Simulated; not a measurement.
**GaCuSe2 (I-42d): G0W0 on DFT+U starts**

How do the start's gap and the G0W0 gap of GaCuSe2 (I-42d) follow the U on Ga d?

Method: G0W0 on a series of starts, plane waves, PAW.

**Experimental background.**

- Gap 1.7 eV: thermal gap from Hall coefficient in intrinsic region, perpendicular to c; temperature-dependent Hall effect; bulk crystal (n-type Bridgman-grown single crystal) (“Growth and anisotropy of transport properties of CuGaSe2 single crystals”, 2018, pmc:6251020).

- Gap 1.72 eV: thermal gap from intrinsic conductivity perpendicular to c, 380-530 K; temperature-dependent electrical conductivity; bulk crystal (n-type Bridgman-grown single crystal) (“Growth and anisotropy of transport properties of CuGaSe2 single crystals”, 2018, pmc:6251020).

Report form: the programs' logs are mostly left out.

In doubt: one-shot GW on d or f shells is unsure, so the values of those runs are not to be relied on.

### Step 1. The starting structure

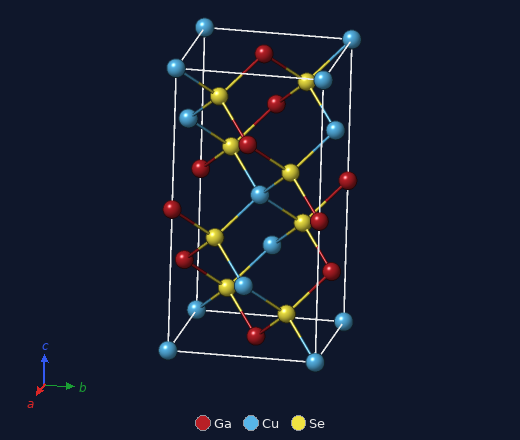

Start, viewed slightly off an axis; gallium red, copper blue, selenium yellow. This picture shows the conventional cell, with its axes. Bonds to atoms that aren't drawn are left out. Some periodic images of atoms are drawn too.

Coordinates:

```cif
data_structure
_symmetry_space_group_name_H-M 'I-42d'
_symmetry_Int_Tables_number 122
_cell_length_a 5.6191
_cell_length_b 5.6191
_cell_length_c 11.0260
_cell_angle_alpha 90.000
_cell_angle_beta 90.000
_cell_angle_gamma 90.000
_cell_volume 348.14
loop_
_atom_site_label
_atom_site_type_symbol
_atom_site_symmetry_multiplicity
_atom_site_Wyckoff_symbol
_atom_site_fract_x
_atom_site_fract_y
_atom_site_fract_z
_atom_site_occupancy
Ga1 Ga 4 b 0.50000 0.50000 0.00000 1
Cu1 Cu 4 a 0.00000 0.00000 0.00000 1
Se1 Se 8 d 0.25062 0.25000 0.12500 1
```

The cell and positions come from the Crystallography Open Database and are kept as given unless a step says otherwise.

### Step 2. Start PBE

Now the one-shot GW correction: screening in the RPA, then the self-energy of the levels asked for. This step takes PAW set soft_1 files.

This step: G0W0 on PBE, plane waves, PAW; PAW set soft_1.

Contents of input.yaml:

```yaml
crystal:
  lattice:
    - [-2.80955, 2.80955, 5.513]
    - [2.80955, -2.80955, 5.513]
    - [2.80955, 2.80955, -5.513]
  atoms:
    - { symbol: Ga, position: [0.5, 0.5, 0.0] }
    - { symbol: Ga, position: [0.25, 0.75, 0.5] }
    - { symbol: Cu, position: [0.0, 0.0, 0.0] }
    - { symbol: Cu, position: [0.75, 0.25, 0.5] }
    - { symbol: Se, position: [0.375, 0.37562, 0.50062] }
    - { symbol: Se, position: [0.62438, 0.125, 0.99938] }
    - { symbol: Se, position: [0.875, 0.87438, 0.49938] }
    - { symbol: Se, position: [0.12562, 0.625, 0.00062] }
kpoints:
  mp_grid: { grid: [4, 4, 4] }
hamiltonian:
  xc: pbe
  pseudopotentials: { kind: paw, paw: { folder: soft_1 } }
scf:
  occupations: { method: fixed }
gw:
  n_empty_bands: 726
  ecut_chi: 150.0
  qp_bands: [v2, c2]
  qp_kpoints: band_edges
  screening: { model: contour_deformation }
```

Command:

```sh
> dft run input.yaml --threads 2 --pin off --max-ram 73728MiB --backend cuda --events-out ev --progress --plain --runs-dir out --devices 1 --max-vram 13GiB
```

It took 2.2 min on 1 × NVIDIA H100 80GB HBM3 (shared by 6 runs) with 2 threads of AMD EPYC 7R13 (Zen 3), shared host; peak memory 3.3 GiB.

Numbers from this step:

- bands summed: 790
- RPA ε∞ on this mesh (eigenvalues): 45.69, 45.69, 136.1
- plane waves in the screening matrix: 727
- q-points in the mesh: 64
- G0W0 gap on the mesh: 0.6940 eV
- k of the valence top: 0, 0, 0
- k of the conduction bottom: 0, 0, 0
- starting gap on the mesh: 0.2316 eV
- Z at the valence top: 0.6656
- Z at the conduction bottom: 0.7270
- least direct G0W0 gap on the computed points: 0.6940 eV

The gap on the mesh goes from 0.23 eV to 0.69 eV, a correction of +0.46 eV. Between the two edge states, bare exchange in place of the xc potential would open the gap by 8.64 eV, and correlation takes back 8.18 eV.

### Step 3. Start PBE+U(Ga-d,2)

A Hubbard term shifts the chosen shell in the start, and with it the screening and the orbitals.

This step: G0W0 on PBE+U, plane waves, PAW; PAW set soft_1.

Changes to input.yaml since step 2:

```diff
@@ -18,2 +18,5 @@
   xc: pbe
+  hubbard:
+    projectors: ortho-atomic
+    sites: [{ species: Ga, l: d, u_eff: 2.0 }]
   pseudopotentials: { kind: paw, paw: { folder: soft_1 } }
```

Wall time 3 min (1 × NVIDIA H100 80GB HBM3 (shared by 6 runs) with 2 threads); peak memory 3.4 GiB; 3.5 min of CPU time.

Numbers from this step:

```
bands summed                                 : 790
RPA ε∞ on this mesh (eigenvalues)            : 44.88, 44.88, 132.2
plane waves in the screening matrix          : 727
q-points in the mesh                         : 64
G0W0 gap on the mesh                         : 0.6968 eV
k of the valence top                         : 0, 0, 0
k of the conduction bottom                   : 0, 0, 0
starting gap on the mesh                     : 0.2340 eV
Z at the valence top                         : 0.6655
Z at the conduction bottom                   : 0.7271
least direct G0W0 gap on the computed points : 0.6968 eV
```

Against the run with 4×4×4 mesh, 726 empty bands, screening to 150 eV, PAW set soft_1 files on PBE, the gap moves by +0.003 eV.

### Step 4. Start PBE+U(Ga-d,8)

Changes to input.yaml since step 3:

```diff
@@ -20,3 +20,3 @@
     projectors: ortho-atomic
-    sites: [{ species: Ga, l: d, u_eff: 2.0 }]
+    sites: [{ species: Ga, l: d, u_eff: 8.0 }]
   pseudopotentials: { kind: paw, paw: { folder: soft_1 } }
```

Run time: 1.8 min. Hardware: 1 × NVIDIA H100 80GB HBM3 (shared by 6 runs) with 2 threads; peak memory 3.4 GiB.

This step gave:

```
bands summed                                 : 790
RPA ε∞ on this mesh (eigenvalues)            : 42.99, 42.99, 123.3
plane waves in the screening matrix          : 727
G0W0 gap on the mesh                         : 0.7045 eV
k of the valence top                         : 0, 0, 0
k of the conduction bottom                   : 0, 0, 0
starting gap on the mesh                     : 0.2399 eV
least direct G0W0 gap on the computed points : 0.7045 eV
```

Against the run with 4×4×4 mesh, 726 empty bands, screening to 150 eV, PAW set soft_1 files on PBE+U(Ga-d,2), the gap moves by +0.008 eV.

### Step 5. Start PBE+U(Ga-d,10)

Changes to input.yaml since step 4:

```diff
@@ -20,3 +20,3 @@
     projectors: ortho-atomic
-    sites: [{ species: Ga, l: d, u_eff: 8.0 }]
+    sites: [{ species: Ga, l: d, u_eff: 10.0 }]
   pseudopotentials: { kind: paw, paw: { folder: soft_1 } }
```

Run time: 68 s. Hardware: 1 × NVIDIA H100 80GB HBM3 (shared by 6 runs) with 2 threads; peak memory 3.4 GiB; 87 s of CPU time.

Numbers from this step:

- bands summed: 790
- RPA ε∞ on this mesh (eigenvalues): 42.51, 42.51, 121.1
- plane waves in the screening matrix: 727
- G0W0 gap on the mesh: 0.7068 eV
- k of the valence top: 0, 0, 0
- k of the conduction bottom: 0, 0, 0
- starting gap on the mesh: 0.2414 eV
- least direct G0W0 gap on the computed points: 0.7068 eV

Against the run with 4×4×4 mesh, 726 empty bands, screening to 150 eV, PAW set soft_1 files on PBE+U(Ga-d,8), the gap moves by +0.002 eV.

### Step 6. The series

All with 4×4×4 mesh, 726 empty bands, screening to 150 eV, PAW set soft_1 files. Times are wall times on 1 × NVIDIA H100 80GB HBM3 (shared by 6 runs) with 2 threads of AMD EPYC 7R13 (Zen 3), shared host, good to a factor of about two.

```csv
U on Ga d (eV),starting gap (eV),G0W0 gap (eV),shift (eV),mean RPA ε∞,time
0,0.23,0.69,+0.46,75.82,2.2 min
2,0.23,0.70,+0.46,73.98,3 min
8,0.24,0.70,+0.46,69.76,1.8 min
10,0.24,0.71,+0.47,68.72,68 s
```

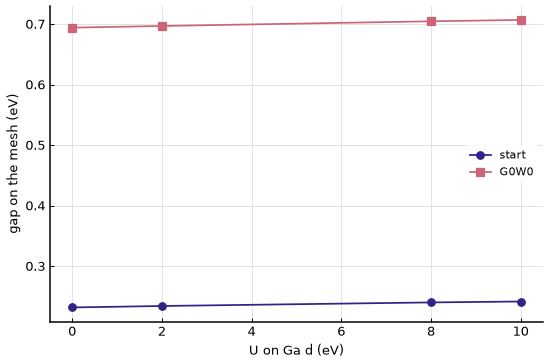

Starting and G0W0 gaps against the U on Ga d.

### Step 7. Outcome

```yaml
pbe: start 0.23 eV, G0W0 0.69 eV
pbe_u_ga_d_2: start 0.23 eV, G0W0 0.70 eV
pbe_u_ga_d_8: start 0.24 eV, G0W0 0.70 eV
pbe_u_ga_d_10: start 0.24 eV, G0W0 0.71 eV
known_limits: not at the basis limit; mesh may overstate the screening; d shell near the gap, gap tends to lie low; no spin-orbit coupling; coarse k mesh
```

In words: From 0 to 10 eV the starting gap changes by +0.01 eV and the G0W0 gap by +0.01 eV, while the mean ε∞ goes from 75.82 to 68.72. The correction stays positive over the whole series, so no start here reproduces itself. Against experiment, by G0W0@PBE: the gap of 0.69 eV lies −1.01 eV from the measured 1.7 eV (transport, 2018); the gap of 0.69 eV lies −1.03 eV from the measured 1.72 eV (transport, 2018). The fundamental gap at the top of the series is 0.71 eV. These are gaps on a coarse mesh. The calculation has static nuclei and no excitons; a measured gap holds zero-point and thermal motion, which mostly lowers it. Bands and cutoff are finite, so the gap is not at the basis limit. The miss can reach some tenths of an eV and take either sign; the mesh is an error of its own. The 4×4×4 mesh is coarse for this cell (its supercell is 27 Å along the shortest edge). The RPA ε∞ on it, from the PBE start, is 45.69 and 136.09; such meshes misread the long-range screening, most where the gap is narrow. The RPA ε∞ on this mesh reaches over 25; with a narrow direct gap a coarse mesh can overstate it, and the correction is then too small. A d shell, filled or nearly so, lies near the gap. One-shot GW converges very slowly in bands there, not always from below, and on a semilocal start the gap tends to come out low; starts rich in exact exchange can overshoot instead. The many-body steps are scalar-relativistic: spin-orbit coupling is not in them.

[Paths, hosts, dates, memory and timing lines, banners, echoed tables and standing remarks are left out of the program output.]

[Logs are printed without paths, hosts, clocks, repeated set-up lines and the standing remarks that a program may print on its own settings, such as how far it seeks lower states.]

[Runs of the session that timed out or met a known fault of the program may be left out.]

[Cells called generated may have been cut or substituted from an entry of the Crystallography Open Database or the Materials Project.]

[Hosts, paths, dates, database ids (printed as entryN), source tags and the programs' standing remarks are cut or masked in the printed files.]
